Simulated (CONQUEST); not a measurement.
# Ag2Pd3: density-of-states run

Ag2Pd3 (slab, 10 atoms in the cell), computed with Kohn-Sham DFT of a periodic cell, PW91, PseudoDojo NC LDA, no spin polarisation (CONQUEST 1.3).

The structure derives from a Materials Project entry. It belongs to a series of runs on one base structure; here: the (0 0 1) slab of AgPd, cut from the database cell, not relaxed.

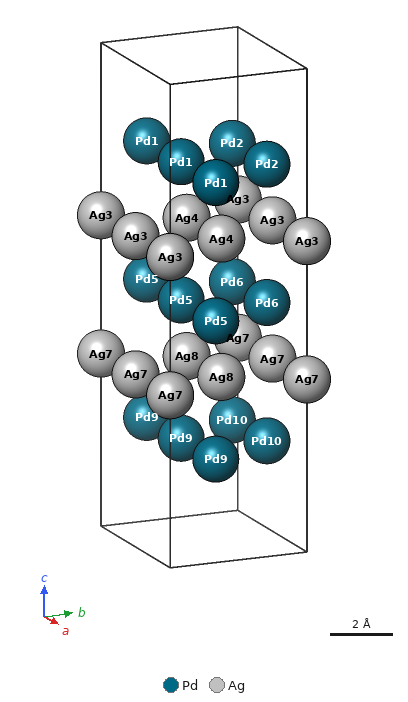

**Figure 1.** The structure as given in the input (spheres-only view of the 2 × 1 repeat of the cell, with the vacuum cut short, seen slightly off an axis; atoms are numbered from 1 in the order of the input). An atom can appear more than once, as a periodic image.

The input
```
IO.Title Ag2Pd3
IO.Coordinates coords.dat
IO.FractionalAtomicCoords F
IO.Iprint 2
IO.Iprint_init 1
General.NumberOfSpecies 2
General.PseudopotentialType hamann
General.FunctionalType -109134
General.DifferentFunctional T
AtomMove.TypeOfRun static
AtomMove.FullStress T
Grid.GridCutoff 100
DM.SolutionMethod diagon
Diag.MPMesh T
Diag.GammaCentred T
Diag.MPMeshX 7
Diag.MPMeshY 4
Diag.MPMeshZ 1
Diag.kT 0.00183747
minE.SCTolerance 1e-6
SC.MaxIters 100
IO.AtomChargeOutput T
SC.KerkerPreCondition T
SC.KerkerFactor 0.3
SC.LinearMixingFactor 0.3
IO.writeDOS T
IO.write_proj_DOS T
IO.DumpChargeDensity T
IO.DumpESPot T
%block ChemicalSpeciesLabel
1 106.420 Pd
2 107.870 Ag
%endblock
```

Hardware: 1 thread of AMD EPYC (Zen 3), 24 GiB of memory available, shared host.

Run as:
```bash
Conquest, then PostProcessCQ with the Process lines added to Conquest_input
```

Output
```
Simulation cell dimensions:     5.3178 a0 x     9.2108 a0 x    46.0299 a0

      Atomic coordinates (a0)
         Atom         X         Y         Z  Species
            1    0.0000    3.0703   31.8570        1
            2    2.6589    7.6756   31.8570        1
            3    0.0000    0.0000   27.4360        2
            4    2.6589    4.6054   27.4360        2
            5    0.0000    3.0703   23.0150        1
            6    2.6589    7.6756   23.0150        1
            7    0.0000    0.0000   18.5940        2
            8    2.6589    4.6054   18.5940        2
            9    0.0000    3.0703   14.1729        1
           10    2.6589    7.6756   14.1729        1

         Monkhorst-Pack mesh:   7 x   4 x   1 gamma-centred
        This calculation includes non-local pseudopotentials,
         with a maximum core radius of      7.40404845

    Job title: Ag2Pd3
    Job to be run: static calculation

    Ground state search:
      Support functions represented with PAO basis
      1:1 PAO to SF mapping
      Non-spin-polarised electrons
      Solving for the K matrix using diagonalisation
      Using Fermi-Dirac smearing

    Integration grid size:     24 x   48 x  216

    Integration grid spacing:  0.222 a0 x 0.192 a0 x 0.213 a0

    Number of species:  2
    --------------------------------------------------------
    |   #  mass (au)  Charge (e)  SF Rad (a0)  NSF  Label  |
    --------------------------------------------------------
    |   1    106.420      18.000        7.755   13  Pd     |
    |   2    107.870      19.000        7.534   13  Ag     |
    --------------------------------------------------------
          SCF tolerance:                 0.00000100
          SCF iterations:               100

    LibXC version:  6. 2. 2
    Using the GGA functional Perdew & Wang 91
    Using the GGA functional Perdew & Wang 91

           radial cut-off to be used is taken to be max PAO cut-off radius for this species:    7.404048

           greatest ang. mom. for making density from PAOs:  2

           radial cut-off to be used is taken to be max PAO cut-off radius for this species:    7.246516

           greatest ang. mom. for making density from PAOs:  2
    Minimum blocs/proc is     3888. Maximum blocs/proc is     3888
    set_atom_dens: In set_atomic_density, electrons :     184.000000000000
 matrix_size & matrix_size_padH =          130         130

    Screened ion int: energy:   -1176.554724568091 Ha

    new_SC_potl: Starting.  Tolerance:  0.10000E-05

    PulayMixSC: Starting Pulay mixing, A_up =  0.300 A_dn =  0.300
    PulayMixSC: Spin non-polarised calculation.
    PulayMixSC: with Kerker preconditioning, q0 =  0.300
          Harris-Foulkes Energy            :     -1432.684589847094003 Ha
          GroundState Energy (E-(1/2)TS)   :     -1432.685552090156534 Ha
          Free Energy (E-TS)               :     -1432.686514333219066 Ha
          DFT Total Energy                 :     -1432.442003059541094 Ha
          Total number of electrons        :       184.000000000000568
    PulayMixSC: Pulay iteration     1 residual:              0.87118E-03
          Harris-Foulkes Energy            :     -1432.662722627217363 Ha
          GroundState Energy (E-(1/2)TS)   :     -1432.663620037435521 Ha
          Free Energy (E-TS)               :     -1432.664517447653452 Ha
          DFT Total Energy                 :     -1432.540221923874014 Ha
          Total number of electrons        :       184.000035483578984
    PulayMixSC: Pulay iteration     2 residual:              0.65269E-03
          Harris-Foulkes Energy            :     -1432.634495639322267 Ha
          GroundState Energy (E-(1/2)TS)   :     -1432.635379392014329 Ha
          Free Energy (E-TS)               :     -1432.636263144706618 Ha
          DFT Total Energy                 :     -1432.616777088880099 Ha
          Total number of electrons        :       184.000112492446078
    PulayMixSC: Pulay iteration     3 residual:              0.26368E-03
          Harris-Foulkes Energy            :     -1432.629891327366522 Ha
          GroundState Energy (E-(1/2)TS)   :     -1432.630796434960075 Ha
          Free Energy (E-TS)               :     -1432.631701542553628 Ha
          DFT Total Energy                 :     -1432.623486483735633 Ha
          Total number of electrons        :       184.000129371575468
    PulayMixSC: Pulay iteration     4 residual:              0.15600E-03
          Harris-Foulkes Energy            :     -1432.628277092870576 Ha
          GroundState Energy (E-(1/2)TS)   :     -1432.629206239717632 Ha
          Free Energy (E-TS)               :     -1432.630135386564689 Ha
          DFT Total Energy                 :     -1432.624673737726653 Ha
          Total number of electrons        :       184.000110440551850
    PulayMixSC: Pulay iteration     5 residual:              0.67168E-04
          Harris-Foulkes Energy            :     -1432.627933252582807 Ha
          GroundState Energy (E-(1/2)TS)   :     -1432.628862820979293 Ha
          Free Energy (E-TS)               :     -1432.629792389375780 Ha
          DFT Total Energy                 :     -1432.626173879263661 Ha
          Total number of electrons        :       184.000111050424067
    PulayMixSC: Pulay iteration     6 residual:              0.48867E-04
          Harris-Foulkes Energy            :     -1432.627537850618410 Ha
          GroundState Energy (E-(1/2)TS)   :     -1432.628471119061714 Ha
          Free Energy (E-TS)               :     -1432.629404387505019 Ha
          DFT Total Energy                 :     -1432.627192031369532 Ha
          Total number of electrons        :       184.000114374959423
    PulayMixSC: Pulay iteration     7 residual:              0.28560E-04
          Harris-Foulkes Energy            :     -1432.627513182309031 Ha
          GroundState Energy (E-(1/2)TS)   :     -1432.628446785772212 Ha
          Free Energy (E-TS)               :     -1432.629380389235394 Ha
          DFT Total Energy                 :     -1432.627218374042513 Ha
          Total number of electrons        :       184.000113516769034
    PulayMixSC: Pulay iteration     8 residual:              0.22841E-04
          Harris-Foulkes Energy            :     -1432.627445574344392 Ha
          GroundState Energy (E-(1/2)TS)   :     -1432.628380015848279 Ha
          Free Energy (E-TS)               :     -1432.629314457352166 Ha
          DFT Total Energy                 :     -1432.627344818418351 Ha
          Total number of electrons        :       184.000114070437519
    PulayMixSC: Pulay iteration     9 residual:              0.12852E-04
          Harris-Foulkes Energy            :     -1432.627435938767121 Ha
          GroundState Energy (E-(1/2)TS)   :     -1432.628370841758624 Ha
          Free Energy (E-TS)               :     -1432.629305744750127 Ha
          DFT Total Energy                 :     -1432.627385154962667 Ha
          Total number of electrons        :       184.000115562163074
    PulayMixSC: Pulay iteration    10 residual:              0.10022E-04
          Harris-Foulkes Energy            :     -1432.627422411259886 Ha
          GroundState Energy (E-(1/2)TS)   :     -1432.628359329565683 Ha
          Free Energy (E-TS)               :     -1432.629296247871707 Ha
          DFT Total Energy                 :     -1432.627445103994660 Ha
          Total number of electrons        :       184.000114790098081
    PulayMixSC: Pulay iteration    11 residual:              0.36929E-05
          Harris-Foulkes Energy            :     -1432.627422775819923 Ha
          GroundState Energy (E-(1/2)TS)   :     -1432.628360197243865 Ha
          Free Energy (E-TS)               :     -1432.629297618667806 Ha
          DFT Total Energy                 :     -1432.627450281367146 Ha
          Total number of electrons        :       184.000114566069868
    PulayMixSC: Pulay iteration    12 residual:              0.27595E-05
          Harris-Foulkes Energy            :     -1432.627428746989381 Ha
          GroundState Energy (E-(1/2)TS)   :     -1432.628366307393435 Ha
          Free Energy (E-TS)               :     -1432.629303867797489 Ha
          DFT Total Energy                 :     -1432.627454227389990 Ha
          Total number of electrons        :       184.000113303763470
    PulayMixSC: Pulay iteration    13 residual:              0.17009E-05
          Harris-Foulkes Energy            :     -1432.627433412063510 Ha
          GroundState Energy (E-(1/2)TS)   :     -1432.628371076031044 Ha
          Free Energy (E-TS)               :     -1432.629308739998578 Ha
          DFT Total Energy                 :     -1432.627457174623487 Ha
          Total number of electrons        :       184.000113048145124
    PulayMixSC: Pulay iteration    14 residual:              0.13306E-05
          Harris-Foulkes Energy            :     -1432.627437359427404 Ha
          GroundState Energy (E-(1/2)TS)   :     -1432.628375143882522 Ha
          Free Energy (E-TS)               :     -1432.629312928337640 Ha
          DFT Total Energy                 :     -1432.627458604252752 Ha
          Total number of electrons        :       184.000115760760025
    PulayMixSC: Pulay iteration    15 residual:              0.10056E-05
          Harris-Foulkes Energy            :     -1432.627439298681111 Ha
          GroundState Energy (E-(1/2)TS)   :     -1432.628377129757837 Ha
          Free Energy (E-TS)               :     -1432.629314960834563 Ha
          DFT Total Energy                 :     -1432.627458522308643 Ha
          Total number of electrons        :       184.000116727746672
    PulayMixSC: Pulay iteration    16 residual:              0.83510E-06
    PulayMixSC: Reached SCF tolerance of  0.83510E-06 after     16 iterations
      | Number of electrons      =       184.000117
      |* band energy as 2Tr[K.H] =      -225.797816434336568 Ha
      |  screened ion-ion energy =     -1176.554724568091387 Ha
      |  Ha correction           =         4.977290331034545 Ha
      |  XC correction           =       -35.252209906597805 Ha
      | GS Energy as E-(1/2)TS   =     -1432.628377129757837 Ha
      | Free Energy as E-TS      =     -1432.629314960834563 Ha
      |* Harris-Foulkes energy   =     -1432.627439298681111 Ha
      |* DFT total energy        =     -1432.627458522308643 Ha
      |  estimated accuracy      =         0.000019223627532 Ha
    get_E_and_F: Change in energy during last step of electronic optimisation: -0.19393E-05

    BIBLIOGRAPHY: Please consider citing the following references in the conquest.bib file

    CONQUEST:         Bowler2002pt, Miyazaki2004, Nakata2020
    Basis:            Bowler2019
    DM:               Bowler:2006xr
    Pseudopotentials: Hamann2013, Bowler2019
    XC references from LibXC:
      J. P. Perdew. In P. Ziesche and H. Eschrig, editors, Proceedings of the 75. WE-Heraeus-Seminar and 21st Annual Internati
      J. P. Perdew, J. A. Chevary, S. H. Vosko, K. A. Jackson, M. R. Pederson, D. J. Singh, and C. Fiolhais.,  Phys. Rev. B 46
      J. P. Perdew. In P. Ziesche and H. Eschrig, editors, Proceedings of the 75. WE-Heraeus-Seminar and 21st Annual Internati
      J. P. Perdew, J. A. Chevary, S. H. Vosko, K. A. Jackson, M. R. Pederson, D. J. Singh, and C. Fiolhais.,  Phys. Rev. B 46

    Warnings written to file Conquest_warnings; please check
```

File coords.dat
```
    5.3178420820     0.0000000000     0.0000000000
    0.0000000000     9.2107726723     0.0000000000
    0.0000000000     0.0000000000    46.0299142105
10
  0.0000000266   3.0702575728  31.8569682971 1 T T T
  2.6589210676   7.6756439090  31.8569682971 1 T T T
  0.0000000000   0.0000000000  27.4359626782 2 T T T
  2.6589210410   4.6053863362  27.4359626782 2 T T T
  0.0000000266   3.0702575728  23.0149571052 1 T T T
  2.6589210676   7.6756439090  23.0149571052 1 T T T
  0.0000000000   0.0000000000  18.5939515323 2 T T T
  2.6589210410   4.6053863362  18.5939515323 2 T T T
  0.0000000266   3.0702575728  14.1729459133 1 T T T
  2.6589210676   7.6756439090  14.1729459133 1 T T T
```

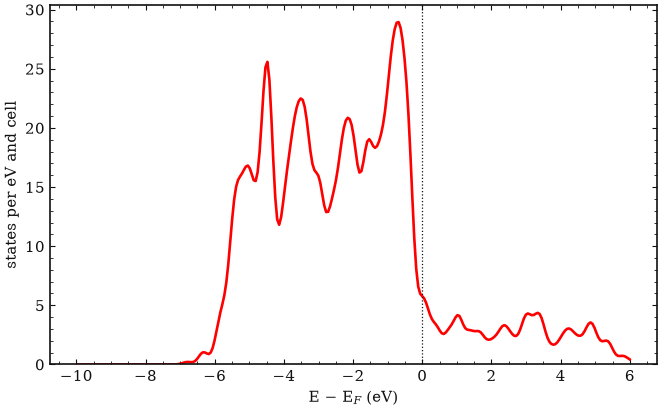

**Figure 2.** Density of states from the levels on the mesh of the run, whose fine structure reflects that mesh, with energies from the Fermi level of the run. At the top of the window the curve may fall because the computed bands end.

Results in brief

```tsv
quantity	value
outcome	converged
electrons treated	184
free energy	−38983.8296 eV
gap on the k-point mesh	none (metallic)
wall time	69 s
peak memory	0.88 GiB
```

Remarks

Further notes kept with the run: read_and_write: Functional in input file differs to pseudopotential but proceeding: -109134 -1012. Points of doubt noted for this run: potential of other functional; small atomic basis.
